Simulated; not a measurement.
**Single-point calculation of InP (part 1 of 2)**

The run: single-point calculation of InP (slab, 18 atoms in the cell). Method and program: DFT, PBEsol, plane waves, PAW, no spin polarisation.

The structure derives from an entry of the Crystallography Open Database. Figures and captions count atoms from 1; the log counts them from 0 in places.

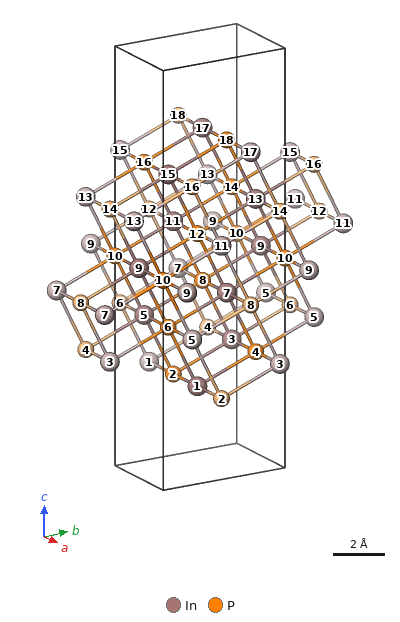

Figure 1. The input geometry (ball-and-stick view of the cell of the calculation, with the vacuum cut short, seen slightly off an axis; neighbours outside the cell are drawn fainter; atoms are numbered from 1 in the order of the input). An atom can appear more than once, as a periodic image.

## Summary

- outcome: converged
- electrons treated: 162
- free energy: −56386.5079 eV
- Fermi energy: 1.816 eV
- gap on the k-point mesh: none (metallic)
- largest force (length of the vector): 0.585 eV/Å
- hardware: 2 threads of Arm Neoverse V1, 24 GiB of memory available, shared host
- wall time: 3.5 min (CPU time 6.9 min)
- peak memory: 2 GiB

## Notes

Settings chosen away from the usual ones: scf.occupations.width removed; scf.occupations.method set to tetrahedron (from gaussian); scf.mixing.preconditioner set to local_kerker. The program warns: the k-point mesh lowers the symmetry that the run can use; forces and stress from tetrahedron occupations may miss the slope of the energy.

## Input file
```yaml
crystal:
  lattice:
    - [5.4591339269, 0.0, 0.0]
    - [-2.7295669635, 6.1034972794, 0.0]
    - [0.0, 0.0, 24.7655956471]
  atoms:
    - { symbol: In, position: [0.7, 0.4, 0.3028394757] }
    - { symbol: P, position: [0.2, 0.4, 0.3028394757] }
    - { symbol: In, position: [0.4, 0.8, 0.3521296067] }
    - { symbol: P, position: [0.9, 0.8, 0.3521296067] }
    - { symbol: In, position: [0.1, 0.2, 0.4014197378] }
    - { symbol: P, position: [0.6, 0.2, 0.4014197378] }
    - { symbol: In, position: [0.8, 0.6, 0.4507098689] }
    - { symbol: P, position: [0.3, 0.6, 0.4507098689] }
    - { symbol: In, position: [0.5, 0.0, 0.5] }
    - { symbol: P, position: [0.0, 0.0, 0.5] }
    - { symbol: In, position: [0.2, 0.4, 0.5492901311] }
    - { symbol: P, position: [0.7, 0.4, 0.5492901311] }
    - { symbol: In, position: [0.9, 0.8, 0.5985802622] }
    - { symbol: P, position: [0.4, 0.8, 0.5985802622] }
    - { symbol: In, position: [0.6, 0.2, 0.6478703933] }
    - { symbol: P, position: [0.1, 0.2, 0.6478703933] }
    - { symbol: In, position: [0.3, 0.6, 0.6971605243] }
    - { symbol: P, position: [0.8, 0.6, 0.6971605243] }
basis:
  ecutwfc: 420
kpoints:
  mp_grid: { grid: [7, 6, 1] }
hamiltonian:
  xc: pbesol
scf:
  occupations: { method: tetrahedron }
  mixing: { preconditioner: local_kerker }
output:
  forces: true
  eigenvalues: true
  stress: true
efield:
  axis: 3
  dipole_correction: true
  ramp_width: 0.04
```

Command:
```bash
dft run input.yaml --threads 2 --pin off --max-ram 5120MiB --backend cpu --events-out ev --progress --plain --runs-dir out
```

## The program's output
```
Warning: output.forces, output.stress, relax.cell or npt_langevin: where a Kohn–Sham band that disperses or a degenerate level is filled in part under the method tetrahedron, the forces or the stress that this run publishes need not agree with its energy (scf.occupations.method in the input reference, under Limitations); prefer a smearing scheme for the forces or the stress
Warning: crystal.symmetry: narrowed to the stabiliser of the k-point mesh — unitary ops 2 → 1; excluded 1 operation that carries a point of the 7×6×1 mesh (shift [0, 0, 0]) off the mesh (the run samples exactly the mesh kpoints.mp_grid names, as under crystal.symmetry.detect: false, and its converged state has the mesh's symmetry, not the crystal's; ε∞, the Born charges and the force constants of a linear response (`dielectric:` by the response, `phonons.method: dfpt`) are averaged over those of the crystal's operations that the state keeps within a tolerance, where `mesh_tensors`, `unaveraged_element` or `gamma_mean_max_change_ev_ang2` stands beside them; a row that `dielectric.field_direction` solves alone is averaged likewise, with nothing beside; a Γ-centred mesh of equal divisions is mapped onto itself by every operation and keeps the whole group, as does a half-shifted one under kpoints.further_shifts: images)
band count auto-derived: 100 (N_el = 162.0; filled up to band 81; 99 by the electrons, moments and atoms)
Engine: dft, aarch64-unknown-linux-gnu
Pseudopotentials: kind: paw
Pseudopotential: In, paw, valence charge 13, recommended cutoff 420 eV (normal), In.paw
Pseudopotential: P, paw, valence charge 5, recommended cutoff 420 eV (normal), P.paw
Functional definition: PBEsol
  exchange = pbesol_x
  correlation = pbesol_c
Crystal: 18 atoms, lattice volume = 825.185 Å³
Basis set: ecut = 420 eV, 16107 PW (Γ), exchange–correlation on 80×90×360 points (8 copies of the dense FFT grid, shifted against one another)
Bands: 100, of which v1, the nominal top of the filled ones, is band 81 counted from 1 (80 counted from 0)
Symmetry: 1 space group operations
k-points: 22 of 42 (time reversal used)
Non-local potential: In, projectors of the file, l = 0: 2, l = 1: 2, l = 2: 2, l = 3: 2
Non-local potential: P, projectors of the file, l = 0: 2, l = 1: 2, l = 2: 2
PAW form: soft (Blöchl's): semilocal exchange-correlation on the pseudo side does not see the compensation charge
PAW frozen core: In, regenerated for the run's functional, and the local potential with it (the file was generated under x = pbe(κ = 0.804, μ = 0.2195149727645171), c = pbe(β = 0.06672455060314922))
PAW frozen core: P, regenerated for the run's functional, and the local potential with it (the file was generated under x = pbe(κ = 0.804, μ = 0.2195149727645171), c = pbe(β = 0.06672455060314922))
PAW one-centre angular grid: In, 590 points (default); XC on 64 Gauss nodes
PAW one-centre angular grid: P, 110 points (default); XC on 64 Gauss nodes
Initial density: superposition of atomic densities (neutral atoms: chi_scale 0, normalization atom), corrected by the library's trained network
Initial wavefunctions: pseudopotential atomic-orbital guess
Functional: x = pbesol(κ = 0.804, μ = 0.12345679012345678), c = pbesol(β = 0.046)
SCF iter   1: F=—  HF=-56386.596676 eV  |F-HF|=—  |Δ(HF+E_count)|=         —  Δρ=4.27e-3  dr2=4.19e-1  ethr=1.77e-3  p=0.000 e·Å  D=3.98e-14 V/Å  ΔV_dip=-0.00 eV  dr2_dipole=2.00e-6  V_vac-E_F(+/−)=4.68/4.68 eV  ⟨swp⟩=8.0  Hψ=9481  notcnv=0  defer=114
efield: sawtooth ramp at fractional position 0.9800 (placed from the atoms, in the widest stretch of the axis that holds none; the zero of the levels goes with the place), width 0.0400; the density the first Hamiltonian is built on has a dipole p = 0.000 e·Å; the dipole correction subtracts the counter field D = 3.98e-14 V/Å, which shifts the + side's vacuum level by -0.00 eV against the − side's; the planar-averaged density in the ramp window peaks in size at 3.3e-6 e/Å³
SCF iter   2: F=—  HF=-56386.531914 eV  |F-HF|=—  |Δ(HF+E_count)|=   6.48e-2  Δρ=2.26e-3  dr2=1.69e-1  ethr=2.59e-4  p=-0.002 e·Å  D=-4.68e-4 V/Å  ΔV_dip=0.01 eV  dr2_dipole=6.27e-4  V_vac-E_F(+/−)=4.50/4.49 eV  ⟨swp⟩=2.9  Hψ=2991  notcnv=0  defer=244  κ⁻¹=1.0e0(r=1)
SCF iter   3: F=—  HF=-56386.519398 eV  |F-HF|=—  |Δ(HF+E_count)|=   1.25e-2  Δρ=1.43e-3  dr2=1.66e-1  ethr=1.04e-4  p=0.024 e·Å  D=5.25e-3 V/Å  ΔV_dip=-0.13 eV  dr2_dipole=8.05e-2  V_vac-E_F(+/−)=4.38/4.50 eV  ⟨swp⟩=2.1  Hψ=2147  notcnv=0  defer=244  κ⁻¹=3.4e-1(r=2)
SCF iter   4: F=—  HF=-56386.551351 eV  |F-HF|=—  |Δ(HF+E_count)|=   3.20e-2  Δρ=2.22e-3  dr2=1.20e0  ethr=1.03e-4  p=-0.077 e·Å  D=-1.70e-2 V/Å  ΔV_dip=0.42 eV  dr2_dipole=8.03e-1  V_vac-E_F(+/−)=4.64/4.23 eV  ⟨swp⟩=3.0  Hψ=2410  notcnv=0  defer=244  κ⁻¹=5.6e-3(r=3)
SCF iter   5: F=—  HF=-56386.508113 eV  |F-HF|=—  |Δ(HF+E_count)|=   4.32e-2  Δρ=2.92e-4  dr2=1.66e-3  ethr=1.03e-4  p=-0.000 e·Å  D=-3.51e-5 V/Å  ΔV_dip=0.00 eV  dr2_dipole=1.37e-7  V_vac-E_F(+/−)=4.41/4.41 eV  ⟨swp⟩=3.0  Hψ=2377  notcnv=0  defer=244  κ⁻¹=1.7e-4(r=4)
SCF iter   6: F=—  HF=-56386.507891 eV  |F-HF|=—  |Δ(HF+E_count)|=   2.22e-4  Δρ=1.33e-4  dr2=6.30e-4  ethr=1.02e-6  p=-0.001 e·Å  D=-1.88e-4 V/Å  ΔV_dip=0.00 eV  dr2_dipole=1.89e-4  V_vac-E_F(+/−)=4.45/4.45 eV  ⟨swp⟩=3.1  Hψ=3487  notcnv=0  defer=244  κ⁻¹=2.5e-5(r=5)
SCF iter   7: F=—  HF=-56386.507972 eV  |F-HF|=—  |Δ(HF+E_count)|=   8.05e-5  Δρ=4.60e-5  dr2=2.27e-4  ethr=3.89e-7  p=0.001 e·Å  D=2.01e-4 V/Å  ΔV_dip=-0.00 eV  dr2_dipole=1.08e-4  V_vac-E_F(+/−)=4.49/4.49 eV  ⟨swp⟩=2.9  Hψ=2348  notcnv=0  defer=244  κ⁻¹=5.8e-6(r=6)
SCF iter   8: F=—  HF=-56386.508052 eV  |F-HF|=—  |Δ(HF+E_count)|=   8.06e-5  Δρ=1.42e-5  dr2=6.61e-6  ethr=1.40e-7  p=0.000 e·Å  D=3.03e-6 V/Å  ΔV_dip=-0.00 eV  dr2_dipole=2.50e-6  V_vac-E_F(+/−)=4.51/4.51 eV  ⟨swp⟩=3.0  Hψ=2761  notcnv=0  defer=244  κ⁻¹=4.4e-7(r=7)
SCF iter   9: F=—  HF=-56386.507943 eV  |F-HF|=—  |Δ(HF+E_count)|=   1.09e-4  Δρ=5.72e-6  dr2=1.34e-6  ethr=4.08e-9  p=-0.000 e·Å  D=-3.28e-5 V/Å  ΔV_dip=0.00 eV  dr2_dipole=7.10e-7  V_vac-E_F(+/−)=4.51/4.51 eV  ⟨swp⟩=3.7  Hψ=3517  notcnv=0  defer=244  κ⁻¹=5.6e-8(r=8)
iter 10 met the thresholds in force, and the SCF goes on: an eigenvalue changes by 107.18 meV, over its tolerance of 10.00 meV (output.eigenvalues, Limitations)
SCF iter  10: F=-56386.507946 eV  HF=-56386.507946 eV  |F-HF|=2.86e-8  |Δ(HF+E_count)|=   2.68e-6  Δρ=1.75e-6  dr2=8.28e-8  ethr=6.17e-11  p=-0.000 e·Å  D=-3.46e-6 V/Å  ΔV_dip=0.00 eV  dr2_dipole=5.46e-9  V_vac-E_F(+/−)=4.51/4.51 eV  ⟨swp⟩=13.6  Hψ=13928  notcnv=0  κ⁻¹=4.2e-9(r=8)
iter 11 met the thresholds in force, and the SCF goes on: an eigenvalue changes by 107.18 meV, over its tolerance of 10.00 meV (output.eigenvalues, Limitations)
SCF iter  11: F=-56386.507945 eV  HF=-56386.507945 eV  |F-HF|=1.35e-9  |Δ(HF+E_count)|=   1.33e-6  Δρ=6.75e-7  dr2=1.31e-8  ethr=5.11e-11  p=-0.000 e·Å  D=-1.79e-6 V/Å  ΔV_dip=0.00 eV  dr2_dipole=1.68e-9  V_vac-E_F(+/−)=4.51/4.51 eV  ⟨swp⟩=3.0  Hψ=6993  notcnv=0
Mixer restart at iter 11: flushing history
SCF iter  12: F=-56386.507925 eV  HF=-56386.507939 eV  |F-HF|=1.43e-5  |Δ(HF+E_count)|=   5.36e-6  Δρ=5.60e-6  dr2=9.09e-6  ethr=8.09e-12  p=-0.000 e·Å  D=-2.89e-5 V/Å  ΔV_dip=0.00 eV  dr2_dipole=5.34e-6  V_vac-E_F(+/−)=4.51/4.51 eV  ⟨swp⟩=4.9  Hψ=4451  notcnv=0  defer=244  κ⁻¹=1.0e0(r=1)
SCF iter  13: F=-56386.507940 eV  HF=-56386.507941 eV  |F-HF|=9.76e-7  |Δ(HF+E_count)|=   1.63e-6  Δρ=1.98e-6  dr2=7.67e-7  ethr=8.09e-12  p=0.000 e·Å  D=4.63e-6 V/Å  ΔV_dip=-0.00 eV  dr2_dipole=2.23e-7  V_vac-E_F(+/−)=4.51/4.51 eV  ⟨swp⟩=4.4  Hψ=4329  notcnv=0  defer=244  κ⁻¹=9.2e-3(r=2)
SCF iter  14: F=-56386.507946 eV  HF=-56386.507946 eV  |F-HF|=2.63e-8  |Δ(HF+E_count)|=   4.84e-6  Δρ=6.11e-7  dr2=2.67e-8  ethr=8.09e-12  p=-0.000 e·Å  D=-8.72e-7 V/Å  ΔV_dip=0.00 eV  dr2_dipole=8.32e-10  V_vac-E_F(+/−)=4.51/4.51 eV  ⟨swp⟩=2.3  Hψ=8251  notcnv=0
SCF 1 converged in 14 iterations: F = -56386.507946 eV  dr2 = 2.67e-8
  greatest PAW one-centre occupation: 0.983 electrons in one spin orbital (limit 2), on the In atom at site 16 (counted from 0), in its partial waves of l = 2
```

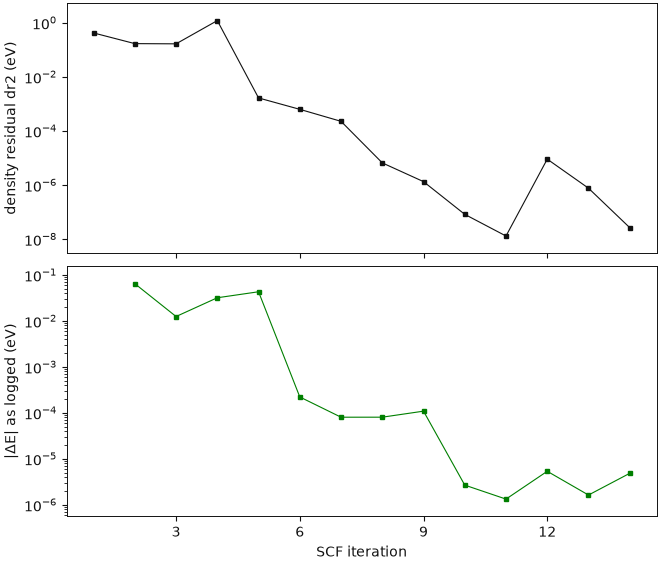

Figure 2. Convergence of the self-consistent field: density residual dr2 and size of the energy change against the SCF iteration. The residual falls unevenly and jumps up by a factor of two or more 2 times on the way down.

```
SCF converged after 14 iterations
Stability not checked: this state was not tested for a lower state beside it, because cold or Methfessel-Paxton smearing, or corrected tetrahedra, fill the levels in a way that the test cannot read (fill_not_monotonic; see scf.lower_state_search)
an eigenvalue changed by more than its tolerance at an iteration that met the thresholds in force, so the SCF went on 2 times, its first undamped step at iteration 11: the last check found none over its tolerance
Free energy (F): -56386.507946 eV
Harris-Foulkes:  -56386.507946 eV  (|F-HF|=2.63e-8)
Internal energy: -56386.507866 eV  (E = F + TS)
E sigma→0 (E₀):  -56386.507946 eV
Entropy (-TS):   -0.000080 eV (-0.004 meV/atom)
Fermi energy:    1.816011 eV
Dipole field:    D = 0.000018 V/Å  (p = 0.000083 e·Å, saw-weighted, corrected)
Work function:   Φ+ = 4.5082 eV   Φ− = 4.5086 eV
Levels:          The Fermi level and band energies are counted from a zero that moves with the ramp; work functions are not
--- Per-component energies (eV) ---
  E_band       = -1315.664596
  E_kinetic    = 2803.915379
  E_local      = -101808.866035  (includes V_loc(G=0)·N_el)
  E_nonlocal   = 3625.198930
  E_hartree    = 49147.321739
  E_xc         = -2461.535722
  E_vxc        = -1433.950627  (∫ρ·V_xc dr)
  E_paw        = -41745.550876  (= ΣΔE_a)
  E_vpaw       = -2796.643545  (= ΣTr[D̂ρ^β])
  E_aug_tail   = 0.000258  (compensation charges beyond the density's cutoff)
  E_efield     = 0.000000  (sawtooth field / dipole correction)
  E_vefield    = 0.000000  (∫n·V_field dr)
  E_ewald      = 34050.470473
  E_core_change = 2.537987  (= ΣΔE_core)
  E_smearing   = -0.000080  (= −TS)
  E_closure    = 0.000000  (closes the sum)
  Σ components = -56386.507946   (vs F -56386.507946, Δ=0.00e0)
```
